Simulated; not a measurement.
# Single-point calculation, with input and output: AlCu$_{3}$

System: AlCu$_{3}$ (4 atoms in the cell).
Method: DFT, PBEsol, plane waves, PAW, no spin polarisation.

The structure derives from a Materials Project entry. Figures and captions count atoms from 1; the log counts them from 0 in places.

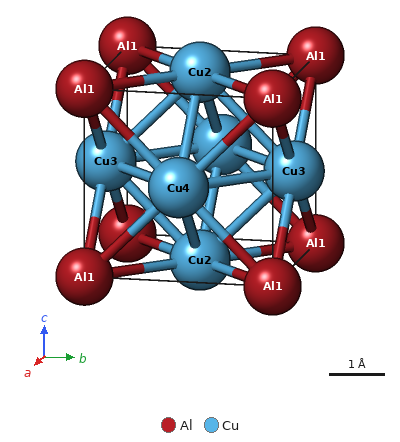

Figure 1. The structure (ball-and-stick view of the cell of the calculation, seen slightly off an axis; atoms are numbered from 1 in the order of the input). Near neighbours in the crystal (not all of them lie inside the picture): Al has 12 Cu at 2.50 Å; Cu has 4 Al at 2.50 Å and 8 Cu at 2.50 Å.

## Input
```yaml
crystal:
  lattice:
    - [3.5347871131, 0.0, 0.0]
    - [0.0, 3.5347871131, 0.0]
    - [0.0, 0.0, 3.5347871131]
  atoms:
    - { symbol: Al, position: [0.0, 0.0, 0.0] }
    - { symbol: Cu, position: [0.5, 0.5, 0.0] }
    - { symbol: Cu, position: [0.5, 0.0, 0.5] }
    - { symbol: Cu, position: [0.0, 0.5, 0.5] }
basis:
  ecutwfc: 420
kpoints:
  mp_grid: { grid: [12, 12, 12] }
hamiltonian:
  xc: pbesol
scf:
  occupations: { method: gaussian, width: 0.1 }
  initial_density: { chi_scale: 0.0 }
output:
  forces: true
  eigenvalues: true
  stress: true
```

Machine: 1 thread of Intel Xeon @ 2.50GHz (Skylake/Cascade Lake), 189 GiB of memory available, shared host.

Launch command:
```bash
dft run input.yaml --threads 1 --pin off --max-ram 2560MiB --backend cpu --events-out ev --progress --plain --runs-dir out
```

## Output
```
Engine: dft, x86_64-unknown-linux-gnu
Pseudopotentials: kind: paw
Pseudopotential: Al, paw, valence charge 3, recommended cutoff 420 eV (normal), Al.paw
Pseudopotential: Cu, paw, valence charge 19, recommended cutoff 420 eV (normal), Cu.paw
Functional definition: PBEsol
  exchange = pbesol_x
  correlation = pbesol_c
Crystal: 4 atoms, lattice volume = 44.166 Å³
Basis set: ecut = 420 eV, 847 PW (Γ), exchange–correlation on 48×48×48 points (8 copies of the dense FFT grid, shifted against one another)
Bands: 36, of which v1, the nominal top of the filled ones, is band 30 counted from 1 (29 counted from 0)
Symmetry: 48 space group operations
Space group: Pm-3m (ITA 221), of the structure as read, at distance tolerance 3.5e-5 Å
k-points: 84 of 1728
Non-local potential: Al, projectors of the file, l = 0: 2, l = 1: 2, l = 2: 1
Non-local potential: Cu, projectors of the file, l = 0: 3, l = 1: 2, l = 2: 3, l = 3: 1
PAW form: soft (Blöchl's): semilocal exchange-correlation on the pseudo side does not see the compensation charge
PAW frozen core: Al, regenerated for the run's functional, and the local potential with it (the file was generated under x = pbe(κ = 0.804, μ = 0.2195149727645171), c = pbe(β = 0.06672455060314922))
PAW frozen core: Cu, regenerated for the run's functional, and the local potential with it (the file was generated under x = pbe(κ = 0.804, μ = 0.2195149727645171), c = pbe(β = 0.06672455060314922))
PAW one-centre angular grid: Al, 110 points (default); XC on 64 Gauss nodes
PAW one-centre angular grid: Cu, 590 points (default); XC on 64 Gauss nodes
Initial density: superposition of atomic densities (chi_scale 0, normalization cell)
Initial wavefunctions: pseudopotential atomic-orbital guess
Functional: x = pbesol(κ = 0.804, μ = 0.12345679012345678), c = pbesol(β = 0.046)
SCF iter   1: F=—  HF=-20296.746224 eV  |F-HF|=—  |Δ(HF+E_count)|=         —  Δρ=3.31e-1  dr2=3.13e1  ethr=3.10e-3  ⟨swp⟩=4.9  Hψ=10303  notcnv=0  defer=5
preconditioner: auto → Kerker (q_TF=auto, 2.871 Å⁻¹)  [metal: Δε(μ)=0.029 eV  Ē_g=8.328 eV  σ=0.100 eV  W_gap=0.16  n_scr=18 (ndim 8)  ℏωp=33.5 eV  f_vac=0.000  D(μ)=1.84/eV (n_scr^D=18)]
SCF iter   2: F=—  HF=-20292.457204 eV  |F-HF|=—  |Δ(HF+E_count)|=    4.29e0  Δρ=8.91e-2  dr2=3.07e0  ethr=3.10e-3  ⟨swp⟩=2.7  Hψ=6790  notcnv=0  defer=108
SCF iter   3: F=—  HF=-20291.687123 eV  |F-HF|=—  |Δ(HF+E_count)|=   7.70e-1  Δρ=5.25e-2  dr2=1.10e0  ethr=3.10e-3  ⟨swp⟩=2.0  Hψ=3992  notcnv=0  defer=116
SCF iter   4: F=—  HF=-20291.457285 eV  |F-HF|=—  |Δ(HF+E_count)|=   2.30e-1  Δρ=8.01e-3  dr2=3.64e-2  ethr=1.83e-3  ⟨swp⟩=2.1  Hψ=4497  notcnv=0  defer=116
SCF iter   5: F=—  HF=-20291.475388 eV  |F-HF|=—  |Δ(HF+E_count)|=   1.81e-2  Δρ=1.75e-3  dr2=1.59e-3  ethr=6.06e-5  ⟨swp⟩=2.0  Hψ=5209  notcnv=0  defer=116
SCF iter   6: F=—  HF=-20291.475212 eV  |F-HF|=—  |Δ(HF+E_count)|=   1.75e-4  Δρ=7.34e-4  dr2=3.60e-4  ethr=2.66e-6  ⟨swp⟩=2.0  Hψ=4491  notcnv=0  defer=116
SCF iter   7: F=—  HF=-20291.475114 eV  |F-HF|=—  |Δ(HF+E_count)|=   9.83e-5  Δρ=1.55e-4  dr2=1.34e-5  ethr=6.00e-7  ⟨swp⟩=2.0  Hψ=4131  notcnv=0  defer=116
SCF iter   8: F=—  HF=-20291.474999 eV  |F-HF|=—  |Δ(HF+E_count)|=   1.15e-4  Δρ=3.33e-5  dr2=3.16e-7  ethr=2.23e-8  ⟨swp⟩=2.0  Hψ=4402  notcnv=0  defer=116
SCF iter   9: F=-20291.474999 eV  HF=-20291.474999 eV  |F-HF|=2.99e-9  |Δ(HF+E_count)|=   7.49e-8  Δρ=5.71e-6  dr2=9.87e-9  ethr=1.67e-10  ⟨swp⟩=9.0  Hψ=13939  notcnv=0
SCF 1 converged in 9 iterations: F = -20291.474999 eV  dr2 = 9.87e-9
  greatest PAW one-centre occupation: 1.000 electrons in one spin orbital (limit 2), on the Cu atom at site 2 (counted from 0), in its partial waves of l = 0
```

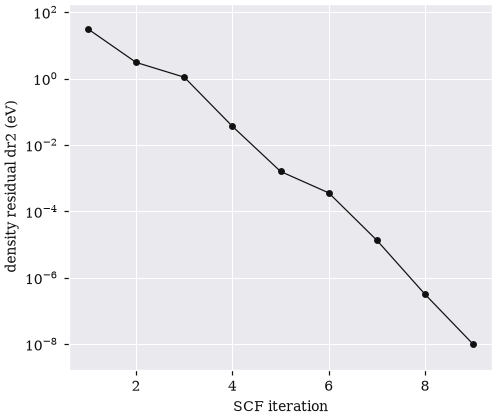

Figure 2. Convergence of the self-consistent field: density residual dr2 against the SCF iteration. The residual falls at every step.

```
SCF converged after 9 iterations
Free energy (F): -20291.474999 eV
Harris-Foulkes:  -20291.474999 eV  (|F-HF|=2.99e-9)
Internal energy: -20291.468942 eV  (E = F + TS)
E sigma→0 (E₀):  -20291.471970 eV
Entropy (-TS):   -0.006057 eV (-1.514 meV/atom)
Fermi energy:    17.042814 eV
--- Per-component energies (eV) ---
  E_band       = -1070.270326
  E_kinetic    = 931.755374
  E_local      = -13493.886828  (includes V_loc(G=0)·N_el)
  E_nonlocal   = 1177.711420
  E_hartree    = 6018.030528
  E_xc         = -312.344192
  E_vxc        = -383.062173  (∫ρ·V_xc dr)
  E_paw        = -5326.788912  (= ΣΔE_a)
  E_vpaw       = -1338.856134  (= ΣTr[D̂ρ^β])
  E_aug_tail   = 0.000738  (compensation charges beyond the density's cutoff)
  E_ewald      = -9286.584814
  E_core_change = 0.637746  (= ΣΔE_core)
  E_smearing   = -0.006057  (= −TS)
  E_closure    = -0.000000  (closes the sum)
  Σ components = -20291.474999   (vs F -20291.474999, Δ=0.00e0)
--- Forces (eV/Å), atoms counted from 1 ---
  atom   1  Al    -0.00000000     0.00000000     0.00000000
  atom   2  Cu     0.00000000    -0.00000000    -0.00000000
  atom   3  Cu     0.00000000    -0.00000000     0.00000000
  atom   4  Cu     0.00000000    -0.00000000     0.00000000
  max |Σ_I F_I| component: 2.56e-28 eV/Å
--- Stress (GPa, compression-positive) ---
       14.999014       0.000000       0.000000
       -0.000000      14.999014       0.000000
        0.000000       0.000000      14.999014
  P = ⅓ Tr σ = 14.9990 GPa (149.990 kbar)
--- Band table (eV; the first three rows and the last of 84) ---
  k-point 0: bands = ["-96.0373", "-96.0184", "-96.0184", "-53.6075", "-53.6075", "-53.6075", "-53.5787", "-53.5787", "-53.5787", "-53.4464", "-53.4464", "-53.4464", "5.6323", "11.0739", "11.7179", "11.7179", "12.0281", "12.0281", "12.0281", "13.6550", "13.6550", "13.6550", "14.3925", "14.3925", "14.6640", "14.9315", "14.9315", "14.9315", "16.6141", "16.6141", "16.6141", "21.7680", "21.7680", "22.8168", "28.1489", "28.1489"]
  k-point 1: bands = ["-96.0371", "-96.0187", "-96.0184", "-53.6068", "-53.6068", "-53.6066", "-53.5789", "-53.5789", "-53.5787", "-53.4474", "-53.4469", "-53.4469", "5.7184", "11.0997", "11.6808", "11.7666", "12.0420", "12.0420", "12.0463", "13.6264", "13.6264", "13.6360", "14.3560", "14.3935", "14.6372", "14.7918", "14.7918", "14.9316", "16.1645", "16.8492", "16.8492", "21.7764", "22.1196", "23.1254", "27.6388", "27.6388"]
  k-point 2: bands = ["-96.0363", "-96.0195", "-96.0183", "-53.6049", "-53.6049", "-53.6042", "-53.5796", "-53.5796", "-53.5788", "-53.4502", "-53.4481", "-53.4481", "5.9751", "11.1385", "11.5714", "11.9070", "12.0822", "12.0822", "12.0983", "13.5461", "13.5461", "13.5817", "14.2417", "14.3933", "14.5123", "14.5123", "14.5601", "14.9317", "15.2596", "17.4147", "17.4147", "21.8020", "22.4644", "24.3350", "26.3096", "26.3096"]
  k-point 83: bands = ["-96.0247", "-96.0247", "-96.0247", "-53.6263", "-53.6263", "-53.6263", "-53.5457", "-53.5457", "-53.5457", "-53.5426", "-53.4226", "-53.4226", "10.0766", "11.4222", "11.4222", "11.4222", "13.0872", "13.0872", "13.0872", "13.7580", "13.7580", "13.7580", "13.7634", "13.7634", "13.7634", "13.9031", "13.9031", "14.7362", "14.7362", "14.7362", "15.2526", "18.8509", "19.0642", "19.0642", "19.0642", "34.2893"]
```

## Results in brief

| quantity | value |
| --- | --- |
| outcome | converged |
| space group (tolerance 0.01 Å) | Pm-3m (221) |
| electrons treated | 60 |
| free energy | −20291.4750 eV |
| Fermi energy | 17.043 eV |
| gap on the k-point mesh | none (metallic) |
| pressure | 15.00 GPa |
| largest force (length of the vector) | under 0.001 eV/Å |
| wall time | 15 s |
| peak memory | 0.39 GiB |

Settings chosen away from the usual ones: scf.initial_density.chi_scale set to 0.0. The cell is under a pressure of 15.0 GPa at this level, so it is not at its equilibrium volume.
